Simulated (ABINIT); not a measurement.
# BaF2 (Frankdicksonite): G0W0 with ABINIT, start to end, part 3 of 3

Wanted: ground state, empty states, screening and self-energy for BaF2 (Frankdicksonite).

ABINIT 10.8.3; LDA and many-body steps on it, plane waves. Known limits of the many-body steps: not at the basis limit; no spin-orbit coupling.

So far. Step 4 (Empty states on the mesh, 4×4×4 mesh, 73 bands): On this mesh the gap is 6.433 eV. Step 5 (Screening, 4×4×4 mesh, 67 bands, screening to 106.1 eV): Local fields lower ε∞ by 10 %.

### 6. Self-energy, 4×4×4 mesh, 67 bands, screening to 106.1 eV

The self-energy is evaluated for the states that the input lists, and the levels follow from it, in one-shot runs by the linearised quasiparticle equation.

This step: G0W0 on LDA, plane waves, norm-conserving pseudopotentials.

Contents of run.abi:

```
acell 3*1.0 Angstrom
rprim 
  0.000000000000 3.100050000000 3.100050000000
  3.100050000000 0.000000000000 3.100050000000
  3.100050000000 3.100050000000 0.000000000000
ntypat 2
znucl 56 9
natom 3
typat 1 2 2
xred 
  0.000000000000 0.000000000000 0.000000000000
  0.250000000000 0.250000000000 0.250000000000
  0.750000000000 0.750000000000 0.750000000000
pp_dirpath "pseudos"
pseudos "Ba.upf, F.upf"
ecut 36
ngkpt 4 4 4
nshiftk 1
shiftk 0 0 0
kptopt 1
chksymbreak 0
istwfk *1
occopt 1
irdwfk 1
optdriver 4
nband 67
gwcalctyp 0
ecutsigx 36
symsigma 1
nkptgw 2
kptgw 
  -0.2500000000 0.2500000000 0.0000000000
  0.0000000000 0.0000000000 0.0000000000
bdgw 
  11 14
  10 15
ecuteps 3.9
irdscr 1
ppmodel 1
indata_prefix "in"
outdata_prefix "out"
tmpdata_prefix "tmp"
```

The run is started by

```sh
$ OMP_NUM_THREADS=1 mpirun -n 4 abinit run.abi > log
```

Numbers of over 12 decimals in the logs are rounded to 6 here.

Output:

```text
.Version 10.8.3 of ABINIT. v10.8.2 released Aug 2026.

 Symmetries : space group Fm -3 m (#225); Bravais cF (face-center cubic)
[... echo of the input left out ...]
== DATASET  1 ==================================================================
-   mpi_nproc: 4, omp_nthreads: 1 (-1 if OMP is not activated)

--- !DatasetInfo
iteration_state: {dtset: 1, }
dimensions: {natom: 3, nkpt: 8, mband: 67, nsppol: 1, nspinor: 1, nspden: 1, mpw: 4184, }
cutoff_energies: {ecut:  36.0, pawecutdg:  -1.0, }
electrons: {nelect:   2.40000000E+01, charge:   0.00000000E+00, occopt:   1.00000000E+00, tsmear:   1.00000000E-02, }

 SIGMA: Calculation of the GW corrections

 Based on a program developped by R.W. Godby, V. Olevano, G. Onida, and L. Reining.
 Incorporated in ABINIT by V. Olevano, G.-M. Rignanese, and M. Torrent.
.Using double precision arithmetic ; gwpc =  8

[... cell and pseudopotentials left out ...]
--------------------------------------------------------------------------------

 ==== K-mesh for the wavefunctions ====
 Number of points in the irreducible wedge :     8
[... list of points left out ...]
 Together with 48 symmetry operations and time-reversal symmetry
 yields    64 points in the full Brillouin Zone.

 ==== Q-mesh for screening function ====
 Number of points in the irreducible wedge :     8
[... list of points left out ...]
 Together with 48 symmetry operations and time-reversal symmetry
 yields    64 points in the full Brillouin Zone.

 vcoul_init : cutoff-mode = AUXILIARY_FUNCTION
 q-points for optical limit:   1
     1)      0.000010    0.000020    0.000030
 setmesh: FFT mesh size selected  =    45x   45x   45
          total number of points  =        91125

 Number of electrons calculated from density =   24.0000; Expected =   24.0000
 average of density, n =  0.059687
 r_s =    1.5874
 omega_plasma =   23.5665 [eV]

 === KS Band Gaps ===
  >>>> For spin  1
   Minimum direct gap =   6.5262 [eV], located at k-point      :   0.0000  0.0000  0.0000
   Fundamental gap    =   6.4328 [eV], Top of valence bands at :  -0.2500  0.2500  0.0000
                                       Bottom of conduction at :   0.0000  0.0000  0.0000
 SIGMA fundamental parameters:
 PLASMON POLE MODEL  1
 number of plane-waves for SigmaX                 4111
 number of plane-waves for SigmaC and W            169
 number of plane-waves for wavefunctions          4111
 number of bands                                    67
 number of independent spin polarizations            1
 number of spinorial components                      1
 number of k-points in IBZ                           8
 number of q-points in IBZ                           8
 number of symmetry operations                      48
 number of k-points in BZ                           64
 number of q-points in BZ                           64
 number of frequencies for dSigma/dE                 9
 frequency step for dSigma/dE [eV]                0.25
 number of omega for Sigma on real axis              0
 max omega for Sigma on real axis  [eV]           0.00
 zcut for avoiding poles [eV]                     0.10

 EPSILON^-1 parameters (SCR file):
 dimension of the eps^-1 matrix on file            169
 dimension of the eps^-1 matrix used               169
 number of plane-waves for wavefunctions          4111
 number of bands                                    67
 number of q-points in IBZ                           8
 number of frequencies                               2
 number of real frequencies                          1
 number of imag frequencies                          1

 matrix elements of self-energy operator (all in [eV])

 Perturbative Calculation

--- !SelfEnergy_ee
iteration_state: {dtset: 1, }
kpoint     : [  -0.250,    0.250,    0.000, ]
spin       : 1
KS_gap     :    7.952
QP_gap     :   11.347
Delta_QP_KS:    3.394
data: !SigmaeeData |
     Band     E0 <VxcDFT>   SigX SigC(E0)      Z dSigC/dE  Sig(E)    E-E0       E
       11   0.027 -20.900 -28.314   5.099   0.796  -0.257 -22.742  -1.842  -1.816
       12   0.362 -21.879 -29.440   5.295   0.793  -0.262 -23.675  -1.796  -1.434
       13   8.314  -9.179  -4.586  -2.777   0.880  -0.136  -7.580   1.598   9.913
       14   9.478 -10.695  -5.439  -2.981   0.872  -0.147  -8.711   1.984  11.462

--- !SelfEnergy_ee
iteration_state: {dtset: 1, }
kpoint     : [   0.000,    0.000,    0.000, ]
spin       : 1
KS_gap     :    6.526
QP_gap     :    9.751
Delta_QP_KS:    3.225
data: !SigmaeeData |
     Band     E0 <VxcDFT>   SigX SigC(E0)      Z dSigC/dE  Sig(E)    E-E0       E
       10   0.269 -21.697 -29.313   5.323   0.792  -0.263 -23.513  -1.816  -1.548
       11   0.269 -21.697 -29.313   5.323   0.792  -0.263 -23.513  -1.816  -1.548
       12   0.269 -21.697 -29.313   5.323   0.792  -0.263 -23.513  -1.816  -1.548
       13   6.795  -8.260  -3.797  -2.878   0.889  -0.125  -6.851   1.409   8.203
       14   9.513 -10.139  -4.705  -3.137   0.877  -0.140  -8.124   2.015  11.528
       15   9.513 -10.139  -4.705  -3.137   0.877  -0.140  -8.124   2.015  11.528

== END DATASET(S) ==============================================================
================================================================================

 -outvars: echo values of variables after computation  --------
           etotal      0.0000000000E+00
            nband          67
             nkpt           8
          spgroup         225
 [... the other variables as echoed above ...]

 Calculation completed.
```

Elapsed: 6.1 s, on 4 MPI ranks of Arm Neoverse V2, shared host; peak memory 0.7 GiB.

Numbers from this step:

```
G0W0 gap on the points computed              : 9.637 eV
starting gap on the mesh                     : 6.433 eV
k of the valence top                         : -0.25, 0.25, 0
k of the conduction bottom                   : 0, 0, 0
Z at the valence top                         : 0.793
Z at the conduction bottom                   : 0.889
least direct G0W0 gap on the computed points : 9.751 eV
```

The gap on the mesh goes from 6.43 eV to 9.64 eV, a correction of +3.20 eV.

Limits: finite bands, cutoff and mesh; no spin-orbit coupling. v1 is the top filled band, c1 the lowest empty one. Levels before and after the correction, in eV, zero at the valence-band top of each column:

```
           conduction bottom  valence top
Kohn-Sham               6.43         0.00
     G0W0               9.64         0.00
```

```
                       level  energy (eV)
Kohn-Sham  (-0.25 0.25 0) v2       -0.335
Kohn-Sham  (-0.25 0.25 0) v1        0.000
Kohn-Sham  (-0.25 0.25 0) c1        7.953
Kohn-Sham  (-0.25 0.25 0) c2        9.116
Kohn-Sham            Γ v3-v1       -0.093
Kohn-Sham               Γ c1        6.433
Kohn-Sham            Γ c2-c3        9.151
     G0W0  (-0.25 0.25 0) v2       -0.382
     G0W0  (-0.25 0.25 0) v1        0.000
     G0W0  (-0.25 0.25 0) c1       11.347
     G0W0  (-0.25 0.25 0) c2       12.896
     G0W0            Γ v3-v1       -0.114
     G0W0               Γ c1        9.637
     G0W0            Γ c2-c3       12.962
```

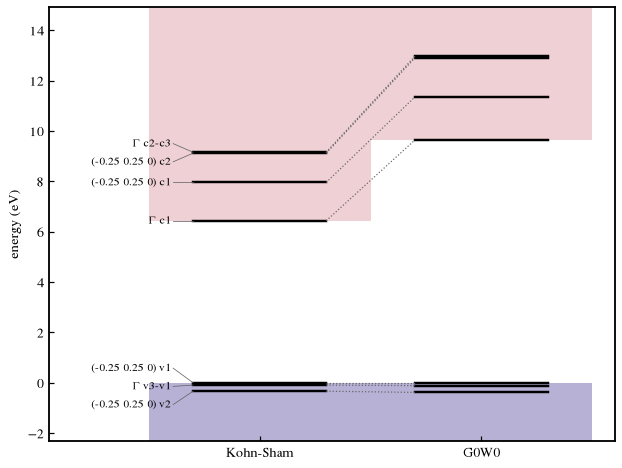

Levels before and after the correction. Shaded: valence and conduction bands.

### 7. Where the time went

Times are wall times on 4 MPI ranks of Arm Neoverse V2, shared host, good to a factor of about two.

```
                          step   time  share  memory (GiB)
                  ground state  9.7 s   17 %          0.34
bands along the symmetry lines   13 s   23 %          0.32
      empty states on the mesh   13 s   24 %          0.31
                     screening   14 s   25 %          0.78
                   self-energy  6.1 s   11 %           0.7
```

### 8. Summary of results

- LDA gap: 6.43 eV, indirect
- G0W0 gap on the mesh: 9.64 eV
- GW settings: 4×4×4 mesh, 67 bands, screening to 106.1 eV, Godby-Needs plasmon pole
- known limits: not at the basis limit; no spin-orbit coupling

**Reading.** G0W0 moves the gap on the mesh from 6.43 eV to 9.64 eV (+3.20 eV), with Z of 0.79 and 0.89 at the edges. Local fields lower the RPA ε∞ on this mesh from 2.56 to 2.31. Only 2 of the mesh's irreducible points were corrected, so a valley elsewhere could overtake. Bands and cutoff are finite, so the gap is not at the basis limit. The miss can reach some tenths of an eV and take either sign; the mesh is an error of its own. In the G0W0 run levels were corrected at 2 k points alone, so a gap called «on the mesh» is the least over those, and an edge elsewhere would be missed. The many-body steps are scalar-relativistic: spin-orbit coupling is not in them.

[Paths, hosts, dates, memory and timing lines, banners, echoed tables and standing remarks are left out of the program output.]

[Logs are printed without paths, hosts, clocks, repeated set-up lines and the standing remarks that a program may print on its own settings, such as how far it seeks lower states.]

[Runs of the session that timed out or met a known fault of the program may be left out.]

[Hosts, paths, dates, database ids (printed as entryN), source tags and the programs' standing remarks are cut or masked in the printed files.]

[G0W0 gaps are taken among the corrected bands and points alone; a level outside them can change the order at an edge.]

[Where the unnamed code stands beside ABINIT at settings called matched, ABINIT's density can come from a denser mesh and the files from another edition; pairs whose starting gaps differed by over 0.03 eV were left out, so agreement reads better than it is.]
